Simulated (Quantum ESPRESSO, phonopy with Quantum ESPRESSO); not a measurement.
# Grüneisen parameters and expansion of AlP (F-43m), part 7 of 8

Aim: how the vibrations of AlP shift with volume, and the expansion that follows.

Measurements to reproduce:
- heat capacity C_P per formula unit 42 J/mol/K and bulk modulus 86 GPa near room temperature (given in “High-Throughput Prediction of Finite-Temperature Properties using the Quasi-Harmonic Approximation”, 2016, arXiv:1603.06924)

Quantum ESPRESSO 7.5; DFT LDA, scalar-relativistic, plane waves, PseudoDojo norm-conserving pseudopotentials.

So far. Step 16 (Phonons, V/V0 0.985): No mode is imaginary beyond numerical noise along the path. The highest zone-centre mode (no LO–TO term) moved by +1.8 % for a volume change of -1.5 %. Step 16 (Phonons, V/V0 0.985): The time given is that of the 2 pw.x runs on displaced cells behind this step.

The database entry behind the starting cell differs from later determinations by our own check (0.1 to 0.3 % short, probably kX units), so it need not match the best structure at ambient conditions.

**17. Ground state at this cell, V/V0 1.03**

A tight ground state at this cell gives the energy of this member; its pressure is the stress at this cutoff, which can carry an offset from the finite basis.

This step: DFT LDA, scalar-relativistic, plane waves, PseudoDojo norm-conserving pseudopotentials (Quantum ESPRESSO 7.5).

System of this step: AlP. It takes space group F-43m (No. 216, cubic). Conventional cell: a = 5.480 Å, b = 5.480 Å, c = 5.480 Å, α = 90.00°, β = 90.00°, γ = 90.00°. Nearest to Al lie 4 P at 2.37 Å. Nearest to P lie 4 Al at 2.37 Å. Farther neighbours are not listed.

Input file scf.in:

```
 &control
    calculation='scf',
    prefix='x',
    outdir='./tmp',
    pseudo_dir='./pseudo',
    tprnfor=.true.,
    tstress=.true.,
 /
 &system
    ibrav=0,
    nat=2,
    ntyp=2,
    ecutwfc=48.0,
    occupations='fixed',
    nbnd=6,
 /
 &electrons
    conv_thr=1.0d-12,
    mixing_beta=0.7,
    electron_maxstep=100,
 /
ATOMIC_SPECIES
 Al     26.9815  Al.upf
 P      30.9738  P.upf
CELL_PARAMETERS angstrom
     0.000000000    2.740123999    2.740123999
     2.740123999    0.000000000    2.740123999
     2.740123999    2.740123999    0.000000000
ATOMIC_POSITIONS crystal
 Al     0.000000000   0.000000000   0.000000000
 P      0.250000000   0.250000000   0.250000000
K_POINTS automatic
 8 8 8 0 0 0
```

Command:

```bash
$ OMP_NUM_THREADS=1 mpirun -n 8 pw.x -nk 8 -in scf.in > scf.out
```

The log of the run:

```text
[banner, memory and clock lines left out]
Program PWSCF v.7.5

     Message from routine setup:
     using ibrav=0 with symmetry is DISCOURAGED, use correct ibrav instead

     G-vector sticks info

     bravais-lattice index     =            0
     lattice parameter (alat)  =       7.3229  a.u.
     unit-cell volume          =     277.6753 (a.u.)^3
     number of atoms/cell      =            2
     number of atomic types    =            2
     number of electrons       =         8.00
[...]
atom    2 type  2   force =     0.00000000   -0.00000000   -0.00000000

     Total force =     0.000000     Total SCF correction =     0.000000

     Computing stress (Cartesian axis) and pressure

          total   stress  (Ry/bohr**3)                   (kbar)     P=      -24.91
[...]
0.00000000  -0.00016933  -0.00000000            0.00      -24.91       -0.00
   0.00000000  -0.00000000  -0.00016933            0.00       -0.00      -24.91

     XML data file, charge density, pseudopotentials, collected wavefunctions
[key lines of the parts left out:]
!    total energy              =     -18.72374176 Ry
convergence has been achieved in  11 iterations
```

Run time: 2 s. Hardware: 8 MPI ranks of Arm Neoverse V1, shared host; 16 s of CPU time.

The run ends at a pressure of -2.49 GPa.

**18. Born charges and dielectric tensor**

In a polar crystal the Born charges and ε∞ give the long-range dipole term that a finite supercell misses. They are those of this k-mesh and were not tested on a denser one; where the gap is small they converge slowly, and the LO modes with them.

Input file ph.in:

```
phonons
 &inputph
    prefix='x',
    outdir='./tmp',
    fildyn='x.dyn',
    tr2_ph=1.0d-18,
    epsil=.true.,
 /
0.000000000 0.000000000 0.000000000
```

scf.in is that of step 17.

Command:

```bash
$ OMP_NUM_THREADS=1 mpirun -n 8 ph.x -nk 8 -in ph.in > ph.out
```

The log of the run:

```text
[banner, memory and clock lines left out]
Program PHONON v.7.5

     ./tmp/x.save/

     IMPORTANT: XC functional enforced from input :
     Exchange-correlation= PW
                           (   1   4   0   0   0   0   0)
     Any further DFT definition will be discarded
     Please, verify this is what you really want

     G-vector sticks info

     Reading collected, re-writing distributed wavefunctions in ./tmp/

     Number and degeneracy of irreps per q-point
       N         xq(1)         xq(2)         xq(3)   N irreps
[...]
freq (    1) =      -0.022260 [THz] =      -0.742524 [cm-1]
     freq (    2) =      -0.022260 [THz] =      -0.742524 [cm-1]
     freq (    3) =      -0.022260 [THz] =      -0.742524 [cm-1]
     freq (    4) =      12.759440 [THz] =     425.609093 [cm-1]
     freq (    5) =      12.759440 [THz] =     425.609093 [cm-1]
     freq (    6) =      12.759440 [THz] =     425.609093 [cm-1]
 **************************************************************************

     Mode symmetry, T_d (-43m)  point group:

     freq (   1-   3) =         -0.7  [cm-1]   --> T_2  G_15 P_4   I+R
     freq (   4-   6) =        425.6  [cm-1]   --> T_2  G_15 P_4   I+R
```

The job ended after 16 s (8 MPI ranks).

ε∞:

```
8.62 0.00 0.00
0.00 8.62 0.00
0.00 0.00 8.62
```

The Born charges sum to zero within 0.051 e; the rest is removed before use. Acoustic frequencies in this log differ from zero by the error of the sum rule, which ph.x does not impose.

**19. A displaced supercell**

One atom (for the harmonic constants) or a pair of atoms (for the cubic ones) is moved by a few hundredths of an ångström; the forces on all atoms give a column of force constants. The threshold is tight because the forces are small.

System of this step: AlP. The structure is monoclinic, space group Cm (No. 8). Conventional cell: a = 13.424 Å, b = 7.750 Å, c = 7.750 Å, α = 90.00°, β = 125.26°, γ = 90.00°. Nearest to Al lie 4 P at 2.36 to 2.39 Å. Nearest to Al lie 4 P at 2.37 Å. Al has 4 P at 2.37 Å nearest. Al has 4 P at 2.37 Å nearest. Farther neighbours are not listed.

Input file disp-00001.in:

```
 &control
    calculation='scf',
    prefix='x',
    outdir='./tmp',
    pseudo_dir='./pseudo',
    tprnfor=.true.,
    disk_io='none',
 /
 &system
    ibrav=0,
    nat=16,
    ntyp=2,
    ecutwfc=48.0,
    occupations='fixed',
    nbnd=34,
 /
 &electrons
    conv_thr=1.0d-11,
    mixing_beta=0.7,
    electron_maxstep=100,
 /
ATOMIC_SPECIES
 Al     26.9815  Al.upf
 P      30.9738  P.upf
CELL_PARAMETERS angstrom
     0.000000000    5.480247998    5.480247998
     5.480247998    0.000000000    5.480247998
     5.480247998    5.480247998    0.000000000
ATOMIC_POSITIONS crystal
 Al     0.002580565   0.000000000   0.000000000
 Al     0.500000000   0.000000000   0.000000000
 Al     0.000000000   0.500000000   0.000000000
 Al     0.500000000   0.500000000   0.000000000
 Al     0.000000000   0.000000000   0.500000000
 Al     0.500000000   0.000000000   0.500000000
 Al     0.000000000   0.500000000   0.500000000
 Al     0.500000000   0.500000000   0.500000000
 P      0.125000000   0.125000000   0.125000000
 P      0.625000000   0.125000000   0.125000000
 P      0.125000000   0.625000000   0.125000000
 P      0.625000000   0.625000000   0.125000000
 P      0.125000000   0.125000000   0.625000000
 P      0.625000000   0.125000000   0.625000000
 P      0.125000000   0.625000000   0.625000000
 P      0.625000000   0.625000000   0.625000000
K_POINTS automatic
 3 3 3 0 0 0
```

Command:

```bash
$ OMP_NUM_THREADS=1 mpirun -n 4 pw.x -nk 4 -in disp-00001.in > disp-00001.out
```

The log of the run:

```text
[banner, memory and clock lines left out]
Program PWSCF v.7.5

     Message from routine setup:
     using ibrav=0 with symmetry is DISCOURAGED, use correct ibrav instead

     G-vector sticks info

     bravais-lattice index     =            0
     lattice parameter (alat)  =      14.6458  a.u.
     unit-cell volume          =    2221.4024 (a.u.)^3
     number of atoms/cell      =           16
     number of atomic types    =            2
     number of electrons       =        64.00
[...]
atom    1 type  1   force =    -0.00021432   -0.00590264   -0.00590264
     atom    2 type  1   force =     0.00000462    0.00087051    0.00087051
     atom    3 type  1   force =     0.00042781   -0.00061226    0.00044431
[...]
atom   15 type  2   force =    -0.00006180    0.00000443    0.00000443
     atom   16 type  2   force =     0.00006158    0.00000481    0.00000481

     Total force =     0.010161     Total SCF correction =     0.000003
     Message from routine punch:
     Nothing written, as per user request (disk_io='none')
[key lines of the parts left out:]
!    total energy              =    -149.78484847 Ry
convergence has been achieved in  16 iterations
```

Elapsed: 78 s, on 4 MPI ranks.

**20. Lattice dynamics at this volume, V/V0 1.03**

This step: DFT LDA, scalar-relativistic, plane waves, PseudoDojo norm-conserving pseudopotentials (phonopy with Quantum ESPRESSO 4.10.0 / 7.5).

Run time: 79 s. Hardware: 8 threads; 10 min of CPU time.

Phonopy, LO-TO term from ph.x's tensors. The phonon branches at the labelled points (cm⁻¹):

| point | branch 1 | branch 2 | branch 3 | branch 4 | branch 5 | branch 6 |
| --- | --- | --- | --- | --- | --- | --- |
| Γ | 0 | 0 | 0 | 426 | 426 | 479 |
| X | 145 | 145 | 342 | 394 | 394 | 402 |
| U | 136 | 209 | 321 | 361 | 399 | 418 |
| jump to K | 136 | 209 | 321 | 361 | 399 | 418 |
| Γ | 0 | 0 | 0 | 426 | 426 | 479 |
| L | 107 | 107 | 332 | 386 | 410 | 410 |
| W | 170 | 202 | 322 | 350 | 400 | 418 |
| X | 145 | 145 | 342 | 394 | 394 | 402 |

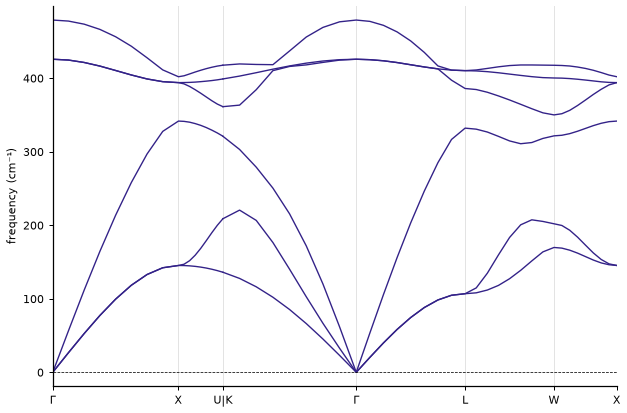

Phonon branches along the path.

No mode is imaginary beyond numerical noise along the path. The highest zone-centre mode (no LO–TO term) moved by -3.5 % for a volume change of +3.0 %.

The time given is that of the 2 pw.x runs on displaced cells behind this step.

**21. Self-consistent run, V/V0 0.97**

A tight ground state at this cell gives the energy of this member; its pressure is the stress at this cutoff, which can carry an offset from the finite basis.

This step: DFT LDA, scalar-relativistic, plane waves, PseudoDojo norm-conserving pseudopotentials (Quantum ESPRESSO 7.5).

System of this step: AlP. The structure is cubic, space group F-43m (No. 216). Conventional cell: a = 5.372 Å, b = 5.372 Å, c = 5.372 Å, α = 90.00°, β = 90.00°, γ = 90.00°. Al has 4 P at 2.33 Å nearest. Nearest to P lie 4 Al at 2.33 Å. Farther neighbours are not listed.

Changes to scf.in since step 18:

```diff
@@ -25,5 +25,5 @@
 CELL_PARAMETERS angstrom
-     0.000000000    2.740123999    2.740123999
-     2.740123999    0.000000000    2.740123999
-     2.740123999    2.740123999    0.000000000
+     0.000000000    2.685849785    2.685849785
+     2.685849785    0.000000000    2.685849785
+     2.685849785    2.685849785    0.000000000
 ATOMIC_POSITIONS crystal
```

Command:

```bash
$ OMP_NUM_THREADS=1 mpirun -n 8 pw.x -nk 8 -in scf.in > scf.out
```

The log of the run:

```text
[banner, memory and clock lines left out]
Program PWSCF v.7.5

     Message from routine setup:
     using ibrav=0 with symmetry is DISCOURAGED, use correct ibrav instead

     G-vector sticks info

     bravais-lattice index     =            0
     lattice parameter (alat)  =       7.1779  a.u.
     unit-cell volume          =     261.5000 (a.u.)^3
     number of atoms/cell      =            2
     number of atomic types    =            2
     number of electrons       =         8.00
[...]
atom    2 type  2   force =    -0.00000000    0.00000000   -0.00000000

     Total force =     0.000000     Total SCF correction =     0.000000

     Computing stress (Cartesian axis) and pressure

          total   stress  (Ry/bohr**3)                   (kbar)     P=       29.02
[...]
0.00000000   0.00019727   0.00000000            0.00       29.02        0.00
  -0.00000000   0.00000000   0.00019727           -0.00        0.00       29.02

     XML data file, charge density, pseudopotentials, collected wavefunctions
[key lines of the parts left out:]
!    total energy              =     -18.72365916 Ry
convergence has been achieved in  12 iterations
```

The job ended after 1.6 s (8 MPI ranks).

The run ends at a pressure of 2.90 GPa.

**22. Zone-centre response**

In a polar crystal the Born charges and ε∞ give the long-range dipole term that a finite supercell misses. They are those of this k-mesh and were not tested on a denser one; where the gap is small they converge slowly, and the LO modes with them.

ph.in is that of step 18.

scf.in is that of step 21.

Command:

```bash
$ OMP_NUM_THREADS=1 mpirun -n 8 ph.x -nk 8 -in ph.in > ph.out
```

The log of the run:

```text
[banner, memory and clock lines left out]
Program PHONON v.7.5

     ./tmp/x.save/

     IMPORTANT: XC functional enforced from input :
     Exchange-correlation= PW
                           (   1   4   0   0   0   0   0)
     Any further DFT definition will be discarded
     Please, verify this is what you really want

     G-vector sticks info

     Reading collected, re-writing distributed wavefunctions in ./tmp/

     Number and degeneracy of irreps per q-point
       N         xq(1)         xq(2)         xq(3)   N irreps
[...]
freq (    1) =      -0.011835 [THz] =      -0.394781 [cm-1]
     freq (    2) =      -0.011835 [THz] =      -0.394781 [cm-1]
     freq (    3) =      -0.011835 [THz] =      -0.394781 [cm-1]
     freq (    4) =      13.711584 [THz] =     457.369215 [cm-1]
     freq (    5) =      13.711584 [THz] =     457.369215 [cm-1]
     freq (    6) =      13.711584 [THz] =     457.369215 [cm-1]
 **************************************************************************

     Mode symmetry, T_d (-43m)  point group:

     freq (   1-   3) =         -0.4  [cm-1]   --> T_2  G_15 P_4   I+R
     freq (   4-   6) =        457.4  [cm-1]   --> T_2  G_15 P_4   I+R
```

Wall time 9.1 s (8 MPI ranks).

The Born charges sum to zero within 0.052 e; the rest is removed before use. Acoustic frequencies in this log differ from zero by the error of the sum rule, which ph.x does not impose.

**23. A displaced supercell**

One atom (for the harmonic constants) or a pair of atoms (for the cubic ones) is moved by a few hundredths of an ångström; the forces on all atoms give a column of force constants. The threshold is tight because the forces are small.

System of this step: AlP. The structure is monoclinic, space group Cm (No. 8). Conventional cell: a = 13.158 Å, b = 7.597 Å, c = 7.597 Å, α = 90.00°, β = 125.26°, γ = 90.00°. Al has 4 P at 2.31 to 2.34 Å nearest. Al has 4 P at 2.33 Å nearest. Nearest to Al lie 4 P at 2.33 Å. Al has 4 P at 2.33 Å nearest. Farther neighbours are not listed.

Changes to disp-00001.in since step 19:

```diff
@@ -25,7 +25,7 @@
 CELL_PARAMETERS angstrom
-     0.000000000    5.480247998    5.480247998
-     5.480247998    0.000000000    5.480247998
-     5.480247998    5.480247998    0.000000000
+     0.000000000    5.371699569    5.371699569
+     5.371699569    0.000000000    5.371699569
+     5.371699569    5.371699569    0.000000000
 ATOMIC_POSITIONS crystal
- Al     0.002580565   0.000000000   0.000000000
+ Al     0.002632712   0.000000000   0.000000000
  Al     0.500000000   0.000000000   0.000000000
```

Command:

```bash
$ OMP_NUM_THREADS=1 mpirun -n 4 pw.x -nk 4 -in disp-00001.in > disp-00001.out
```

The log of the run:

```text
[banner, memory and clock lines left out]
Program PWSCF v.7.5

     Message from routine setup:
     using ibrav=0 with symmetry is DISCOURAGED, use correct ibrav instead

     G-vector sticks info

     bravais-lattice index     =            0
     lattice parameter (alat)  =      14.3557  a.u.
     unit-cell volume          =    2092.0003 (a.u.)^3
     number of atoms/cell      =           16
     number of atomic types    =            2
     number of electrons       =        64.00
[...]
atom    1 type  1   force =    -0.00025751   -0.00680483   -0.00680483
     atom    2 type  1   force =     0.00000463    0.00091885    0.00091885
     atom    3 type  1   force =     0.00045015   -0.00062232    0.00047044
[...]
atom   15 type  2   force =    -0.00006175    0.00000423    0.00000423
     atom   16 type  2   force =     0.00006161    0.00000450    0.00000450

     Total force =     0.011880     Total SCF correction =     0.000005
     Message from routine punch:
     Nothing written, as per user request (disk_io='none')
[key lines of the parts left out:]
!    total energy              =    -149.78382521 Ry
convergence has been achieved in  16 iterations
```

Elapsed: 54 s, on 4 MPI ranks.

**24. Phonons, V/V0 0.97**

This step: DFT LDA, scalar-relativistic, plane waves, PseudoDojo norm-conserving pseudopotentials (phonopy with Quantum ESPRESSO 4.10.0 / 7.5).

It took 55 s on 8 threads.

No mode is imaginary beyond numerical noise along the path. The highest zone-centre mode (no LO–TO term) moved by +3.7 % for a volume change of -3.0 %.

The time given is that of the 2 pw.x runs on displaced cells behind this step.

**25. Self-consistent run, V/V0 1.05**

A tight ground state at this cell gives the energy of this member; its pressure is the stress at this cutoff, which can carry an offset from the finite basis.

This step: DFT LDA, scalar-relativistic, plane waves, PseudoDojo norm-conserving pseudopotentials (Quantum ESPRESSO 7.5).

System of this step: AlP. The structure is cubic, space group F-43m (No. 216). Conventional cell: a = 5.515 Å, b = 5.515 Å, c = 5.515 Å, α = 90.00°, β = 90.00°, γ = 90.00°. Al has 4 P at 2.39 Å nearest. Nearest to P lie 4 Al at 2.39 Å. Farther neighbours are not listed.

Changes to scf.in since step 22:

```diff
@@ -25,5 +25,5 @@
 CELL_PARAMETERS angstrom
-     0.000000000    2.685849785    2.685849785
-     2.685849785    0.000000000    2.685849785
-     2.685849785    2.685849785    0.000000000
+     0.000000000    2.757745859    2.757745859
+     2.757745859    0.000000000    2.757745859
+     2.757745859    2.757745859    0.000000000
 ATOMIC_POSITIONS crystal
```

Command:

```bash
$ OMP_NUM_THREADS=1 mpirun -n 8 pw.x -nk 8 -in scf.in > scf.out
```

The log of the run:

```text
[banner, memory and clock lines left out]
Program PWSCF v.7.5

     Message from routine setup:
     using ibrav=0 with symmetry is DISCOURAGED, use correct ibrav instead

     G-vector sticks info

     bravais-lattice index     =            0
     lattice parameter (alat)  =       7.3700  a.u.
     unit-cell volume          =     283.0671 (a.u.)^3
     number of atoms/cell      =            2
     number of atomic types    =            2
     number of electrons       =         8.00
[...]
atom    2 type  2   force =     0.00000000    0.00000000   -0.00000000

     Total force =     0.000000     Total SCF correction =     0.000000

     Computing stress (Cartesian axis) and pressure

          total   stress  (Ry/bohr**3)                   (kbar)     P=      -39.51
[...]
0.00000000  -0.00026861   0.00000000            0.00      -39.51        0.00
   0.00000000   0.00000000  -0.00026861            0.00        0.00      -39.51

     XML data file, charge density, pseudopotentials, collected wavefunctions
[key lines of the parts left out:]
!    total energy              =     -18.72255869 Ry
convergence has been achieved in  11 iterations
```

The job ended after 2.1 s (8 MPI ranks).

The run ends at a pressure of -3.95 GPa.

**26. Zone-centre response**

In a polar crystal the Born charges and ε∞ give the long-range dipole term that a finite supercell misses. They are those of this k-mesh and were not tested on a denser one; where the gap is small they converge slowly, and the LO modes with them.

ph.in is that of step 22.

scf.in is that of step 25.

Command:

```bash
$ OMP_NUM_THREADS=1 mpirun -n 8 ph.x -nk 8 -in ph.in > ph.out
```

The log of the run:

```text
[banner, memory and clock lines left out]
Program PHONON v.7.5

     ./tmp/x.save/

     IMPORTANT: XC functional enforced from input :
     Exchange-correlation= PW
                           (   1   4   0   0   0   0   0)
     Any further DFT definition will be discarded
     Please, verify this is what you really want

     G-vector sticks info

     Reading collected, re-writing distributed wavefunctions in ./tmp/

     Number and degeneracy of irreps per q-point
       N         xq(1)         xq(2)         xq(3)   N irreps
[...]
freq (    1) =      -0.024557 [THz] =      -0.819123 [cm-1]
     freq (    2) =      -0.024557 [THz] =      -0.819123 [cm-1]
     freq (    3) =      -0.024557 [THz] =      -0.819123 [cm-1]
     freq (    4) =      12.465429 [THz] =     415.801960 [cm-1]
     freq (    5) =      12.465429 [THz] =     415.801960 [cm-1]
     freq (    6) =      12.465429 [THz] =     415.801960 [cm-1]
 **************************************************************************

     Mode symmetry, T_d (-43m)  point group:

     freq (   1-   3) =         -0.8  [cm-1]   --> T_2  G_15 P_4   I+R
     freq (   4-   6) =        415.8  [cm-1]   --> T_2  G_15 P_4   I+R
```

Run time: 17 s. Hardware: 8 MPI ranks.

The Born charges sum to zero within 0.051 e; the rest is removed before use. Acoustic frequencies in this log differ from zero by the error of the sum rule, which ph.x does not impose.

(Continued in part 8 of 8.)

[Logs are printed without paths, hosts, clocks, repeated set-up lines and the standing remarks that a program may print on its own settings, such as how far it seeks lower states.]

[Hosts, paths, dates, database ids (printed as entryN), source tags and the programs' standing remarks are cut or masked in the printed files.]

[A step with changed settings may run another functional than the one named; its input shows which.]

[Of the runs on displaced cells, only some may be shown.]
